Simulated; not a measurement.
## Run report: HfSiO₄, single-point calculation

System: HfSiO₄ (I4₁/amd, 12 atoms in the cell).
Method: DFT PBEsol, scalar-relativistic, plane waves, PAW, no spin polarisation.

The structure derives from a Materials Project entry. Figures and captions count atoms from 1; the log counts them from 0 in places.

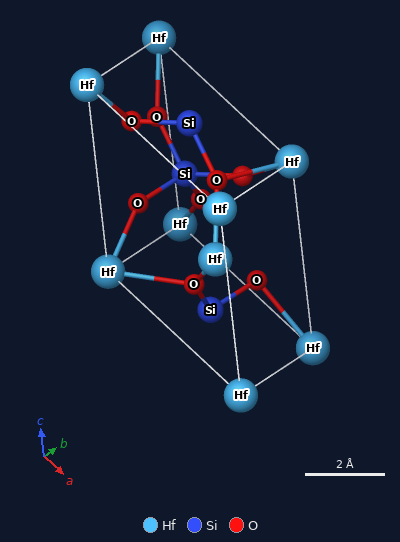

The input geometry (ball-and-stick view of the cell of the calculation, seen slightly off an axis). An atom can appear more than once, as a periodic image.

### Input file
```yaml
crystal:
  lattice:
    - [-3.2767016805, 3.2767016805, 2.9822469604]
    - [3.2767016805, -3.2767016805, 2.9822469604]
    - [3.2767016805, 3.2767016805, -2.9822469604]
  atoms:
    - { symbol: Hf, position: [0.0, 0.0, 0.0] }
    - { symbol: Hf, position: [0.75, 0.25, 0.5] }
    - { symbol: Si, position: [0.25, 0.75, 0.5] }
    - { symbol: Si, position: [0.5, 0.5, 0.0] }
    - { symbol: O, position: [0.13408755, 0.31920077, 0.81488678] }
    - { symbol: O, position: [0.06920077, 0.75431398, 0.68511322] }
    - { symbol: O, position: [0.06920077, 0.38408755, 0.31488678] }
    - { symbol: O, position: [0.50431398, 0.31920077, 0.18511322] }
    - { symbol: O, position: [0.68079923, 0.49568602, 0.81488678] }
    - { symbol: O, position: [0.61591245, 0.93079923, 0.68511322] }
    - { symbol: O, position: [0.24568602, 0.93079923, 0.31488678] }
    - { symbol: O, position: [0.68079923, 0.86591245, 0.18511322] }
basis:
  ecutwfc: 420
kpoints:
  mp_grid: { grid: [4, 4, 4] }
hamiltonian:
  xc: pbesol
scf:
  occupations: { method: gaussian, width: 0.1 }
output:
  forces: true
  stress: true
  eigenvalues: true
```

Run as:
```bash
dft run input.yaml --threads 8 --pin off --max-ram 16384MiB --backend cpu --events-out ev --progress --plain --runs-dir out
```

### Log
```
Engine: dft, aarch64-unknown-linux-gnu
Pseudopotentials: kind: paw
Pseudopotential: Hf, paw, valence charge 26, recommended cutoff 420 eV (normal), Hf.paw
Pseudopotential: Si, paw, valence charge 4, recommended cutoff 420 eV (normal), Si.paw
Pseudopotential: O, paw, valence charge 6, recommended cutoff 420 eV (normal), O.paw
Functional definition: PBEsol
  exchange = pbesol_x
  correlation = pbesol_c
Crystal: 12 atoms, lattice volume = 128.079 Å³
Basis set: ecut = 420 eV, 2497 PW (Γ), exchange–correlation on 80×80×80 points (8 copies of the dense FFT grid, shifted against one another)
Bands: 66, of which v1, the nominal top of the filled ones, is band 54 counted from 1 (53 counted from 0)
Symmetry: 16 space group operations
Space group: I41/amd (ITA 141), of the structure as read, at distance tolerance 5.0e-5 Å
k-points: 13 of 64
Non-local potential: Hf, projectors of the file, l = 0: 3, l = 1: 2, l = 2: 2, l = 3: 3
Non-local potential: Si, projectors of the file, l = 0: 2, l = 1: 2, l = 2: 2
Non-local potential: O, projectors of the file, l = 0: 2, l = 1: 2, l = 2: 1
PAW form: soft (Blöchl's): semilocal exchange-correlation on the pseudo side does not see the compensation charge
PAW frozen core: Hf, regenerated for the run's functional, and the local potential with it (the file was generated under x = pbe(κ = 0.804, μ = 0.2195149727645171), c = pbe(β = 0.06672455060314922))
PAW frozen core: Si, regenerated for the run's functional, and the local potential with it (the file was generated under x = pbe(κ = 0.804, μ = 0.2195149727645171), c = pbe(β = 0.06672455060314922))
PAW frozen core: O, regenerated for the run's functional, and the local potential with it (the file was generated under x = pbe(κ = 0.804, μ = 0.2195149727645171), c = pbe(β = 0.06672455060314922))
PAW one-centre angular grid: Hf, 590 points (default); XC on 64 Gauss nodes
PAW one-centre angular grid: Si, 110 points (default); XC on 64 Gauss nodes
PAW one-centre angular grid: O, 110 points (default); XC on 64 Gauss nodes
Initial density: superposition of atomic densities (neutral atoms: chi_scale 0, normalization atom), corrected by the library's trained network
Initial wavefunctions: pseudopotential atomic-orbital guess
Functional: x = pbesol(κ = 0.804, μ = 0.12345679012345678), c = pbesol(β = 0.046)
SCF iter   1: F=—  HF=-36944.328574 eV  |F-HF|=—  |Δ(HF+E_count)|=         —  Δρ=1.68e-2  dr2=2.98e-1  ethr=1.77e-3  ⟨swp⟩=6.3  Hψ=3474  notcnv=0
preconditioner: auto → Resta (q_TF=auto, 2.652 Å⁻¹)  ε∞=4.6  [insulator: Δε(μ)=5.164 eV  Ē_g=17.547 eV  σ=0.100 eV  W_gap=1.00  n_scr=42 (ndim 8)  ℏωp=33.5 eV  f_vac=0.042  D(μ)=0.00/eV (n_scr^D=0)  ε∞_Penn≈4.6]
SCF iter   2: F=—  HF=-36944.247578 eV  |F-HF|=—  |Δ(HF+E_count)|=   8.10e-2  Δρ=2.38e-3  dr2=3.00e-3  ethr=2.75e-4  ⟨swp⟩=2.0  Hψ=1417  notcnv=0  defer=57
SCF iter   3: F=—  HF=-36944.247792 eV  |F-HF|=—  |Δ(HF+E_count)|=   2.14e-4  Δρ=1.27e-3  dr2=1.14e-3  ethr=2.78e-6  ⟨swp⟩=3.0  Hψ=1733  notcnv=0  defer=19
automatic band count: iteration 3 solves 63 bands in place of 66: the levels show a gap, and the empty bands left out lie too high to hold charge; the band table lists the bands solved (type scf.n_extra_bands for more)
SCF iter   4: F=—  HF=-36944.248134 eV  |F-HF|=—  |Δ(HF+E_count)|=   3.42e-4  Δρ=4.52e-4  dr2=1.64e-4  ethr=1.06e-6  ⟨swp⟩=2.1  Hψ=1331  notcnv=0  defer=19
SCF iter   5: F=—  HF=-36944.248070 eV  |F-HF|=—  |Δ(HF+E_count)|=   6.37e-5  Δρ=1.02e-4  dr2=8.40e-6  ethr=1.52e-7  ⟨swp⟩=2.4  Hψ=1448  notcnv=0  defer=19
SCF iter   6: F=—  HF=-36944.248107 eV  |F-HF|=—  |Δ(HF+E_count)|=   3.66e-5  Δρ=1.93e-5  dr2=4.23e-7  ethr=7.78e-9  ⟨swp⟩=2.0  Hψ=1499  notcnv=0  defer=19
SCF iter   7: F=-36944.248107 eV  HF=-36944.248107 eV  |F-HF|=1.25e-9  |Δ(HF+E_count)|=   2.04e-7  Δρ=4.96e-6  dr2=2.49e-8  ethr=9.26e-11  ⟨swp⟩=7.5  Hψ=3380  notcnv=0
SCF 1 converged in 7 iterations: F = -36944.248107 eV  dr2 = 2.49e-8
  greatest PAW one-centre occupation: 0.999 electrons in one spin orbital (limit 2), on the Hf atom at site 1 (counted from 0), in its partial waves of l = 3
SCF converged after 7 iterations
Free energy (F): -36944.248107 eV
Harris-Foulkes:  -36944.248107 eV  (|F-HF|=1.25e-9)
Internal energy: -36944.248107 eV  (E = F + TS)
E sigma→0 (E₀):  -36944.248107 eV
Fermi energy:    12.746220 eV
--- Per-component energies (eV) ---
  E_band       = -204.666660
  E_kinetic    = 2345.743281
  E_local      = -15929.828897  (includes V_loc(G=0)·N_el)
  E_nonlocal   = -2038.023984
  E_hartree    = 7123.069909
  E_xc         = -1291.483841
  E_vxc        = -1378.915261  (∫ρ·V_xc dr)
  E_paw        = -15833.867819  (= ΣΔE_a)
  E_vpaw       = 2550.206053  (= ΣTr[D̂ρ^β])
  E_aug_tail   = 0.019944  (compensation charges beyond the density's cutoff)
  E_ewald      = -11322.724308
  E_core_change = 2.847608  (= ΣΔE_core)
  E_smearing   = -0.000000  (= −TS)
  E_closure    = 0.000000  (closes the sum)
  Σ components = -36944.248107   (vs F -36944.248107, Δ=0.00e0)
--- Forces (eV/Å), atoms counted from 1 ---
  atom   1  Hf    -0.00000000    -0.00000000     0.00000000
  atom   2  Hf     0.00000000    -0.00000000     0.00000000
  atom   3  Si     0.00000000     0.00000000     0.00000000
  atom   4  Si     0.00000000    -0.00000000     0.00000000
  atom   5  O      0.00000000    -0.12099561    -0.14473122
  atom   6  O      0.12099561     0.00000000    -0.14473122
  atom   7  O     -0.12099561     0.00000000    -0.14473122
  atom   8  O      0.00000000     0.12099561    -0.14473122
  atom   9  O     -0.12099561    -0.00000000     0.14473122
  atom  10  O      0.00000000     0.12099561     0.14473122
  atom  11  O      0.00000000    -0.12099561     0.14473122
  atom  12  O      0.12099561     0.00000000     0.14473122
  max |Σ_I F_I| component: 2.95e-17 eV/Å
--- Stress (GPa, compression-positive) ---
        2.401758       0.000000      -0.000000
        0.000000       2.401758       0.000000
       -0.000000      -0.000000       1.807248
  P = ⅓ Tr σ = 2.2036 GPa (22.036 kbar)
--- Band table (eV; the first three rows and the last of 13) ---
  k-point 0: bands = ["-50.1651", "-50.1559", "-19.0373", "-19.0373", "-18.9460", "-18.9334", "-18.8435", "-18.8435", "-9.1280", "-8.0445", "-7.2269", "-7.0972", "-6.6197", "-6.6197", "-6.5409", "-6.5409", "-0.0635", "-0.0590", "-0.0527", "-0.0527", "-0.0360", "-0.0360", "-0.0332", "-0.0306", "-0.0295", "-0.0292", "-0.0205", "-0.0205", "-0.0171", "-0.0171", "2.2699", "3.9198", "4.1623", "4.6160", "4.6160", "5.4462", "5.6780", "5.8203", "6.7031", "6.9474", "6.9474", "7.1047", "7.5877", "7.5877", "8.4393", "8.4393", "9.2087", "9.2087", "9.2423", "9.3749", "9.4872", "9.4930", "9.4930", "10.0419", "15.8787", "16.1374", "16.1574", "16.3090", "16.3090", "17.1797", "17.3817", "17.3817", "17.4283"]
  k-point 1: bands = ["-50.1637", "-50.1572", "-19.0438", "-19.0111", "-18.9715", "-18.9092", "-18.8743", "-18.8356", "-8.9045", "-8.0885", "-7.1357", "-7.0462", "-6.7433", "-6.7415", "-6.6965", "-6.6372", "-0.0664", "-0.0621", "-0.0553", "-0.0477", "-0.0468", "-0.0438", "-0.0397", "-0.0345", "-0.0325", "-0.0306", "-0.0302", "-0.0186", "-0.0145", "-0.0130", "2.7884", "4.3031", "4.5332", "4.5537", "4.6741", "5.8685", "5.9397", "6.0093", "6.1581", "6.2155", "7.0706", "7.1969", "7.3565", "7.6081", "8.3022", "8.6129", "8.7800", "8.9953", "9.0223", "9.1837", "9.1861", "9.3339", "9.4711", "9.7909", "15.6651", "15.7011", "16.2058", "16.2827", "17.0361", "17.0827", "17.2226", "17.7592", "17.8477"]
  k-point 2: bands = ["-50.1605", "-50.1605", "-19.0242", "-19.0242", "-18.9451", "-18.9451", "-18.8558", "-18.8558", "-8.4033", "-8.4033", "-6.9616", "-6.9616", "-6.9055", "-6.9055", "-6.8115", "-6.8115", "-0.0665", "-0.0665", "-0.0614", "-0.0614", "-0.0473", "-0.0473", "-0.0419", "-0.0419", "-0.0312", "-0.0312", "-0.0218", "-0.0218", "-0.0137", "-0.0137", "3.9014", "3.9014", "5.0873", "5.0873", "5.1270", "5.1270", "5.5775", "5.5775", "6.6031", "6.6031", "7.0350", "7.0350", "7.4684", "7.4684", "7.9604", "7.9604", "8.6938", "8.6938", "9.0557", "9.0557", "9.1149", "9.1149", "9.4411", "9.4411", "15.4531", "15.4531", "16.5768", "16.5768", "16.6169", "16.6169", "17.9751", "17.9751", "19.0916"]
  k-point 12: bands = ["-50.1605", "-50.1605", "-19.0523", "-19.0523", "-18.9412", "-18.9412", "-18.8306", "-18.8306", "-8.5260", "-8.5260", "-7.2662", "-7.2662", "-6.6607", "-6.6607", "-6.5169", "-6.5169", "-0.0578", "-0.0578", "-0.0566", "-0.0566", "-0.0423", "-0.0423", "-0.0392", "-0.0392", "-0.0305", "-0.0305", "-0.0263", "-0.0263", "-0.0112", "-0.0112", "3.0754", "3.0754", "4.7625", "4.7625", "5.1647", "5.1647", "6.2855", "6.2855", "7.0166", "7.0166", "7.0188", "7.0188", "8.0720", "8.0720", "8.1570", "8.1570", "8.5302", "8.5302", "8.6788", "8.6788", "8.9406", "8.9406", "9.1820", "9.1820", "16.3648", "16.3648", "16.6880", "16.6880", "16.8601", "16.8601", "17.4454", "17.4454", "18.4689"]
```

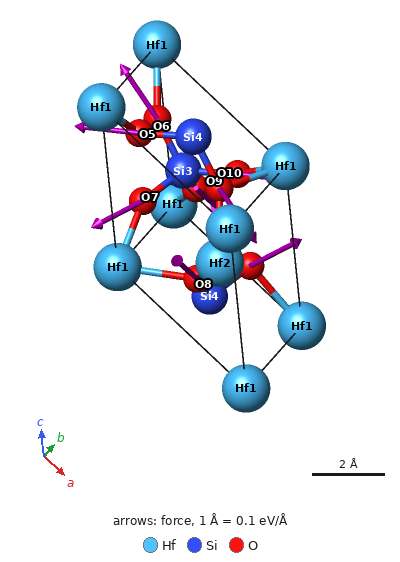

Forces on the atoms as pink arrows (ball-and-stick view of the cell of the calculation, seen slightly off an axis; atoms are numbered from 1 in the order of the input). The largest act on all 8 O atoms (0.19 eV/Å). The geometry is not a stationary point of this energy.

### Summary

```tsv
quantity	value
outcome	converged
space group (tolerance 0.01 Å)	I4₁/amd (141)
electrons treated	108
free energy	−36944.2481 eV
Fermi energy	12.746 eV
gap on the k-point mesh	5.41 eV
pressure	2.20 GPa
largest force (length of the vector)	0.189 eV/Å
hardware	8 threads of Arm Neoverse V1, 24 GiB of memory available, shared host
wall time	1.4 s (CPU time 8.7 s)
peak memory	0.72 GiB
```

### Notes

Spin–orbit coupling is left out, which matters for Hf.
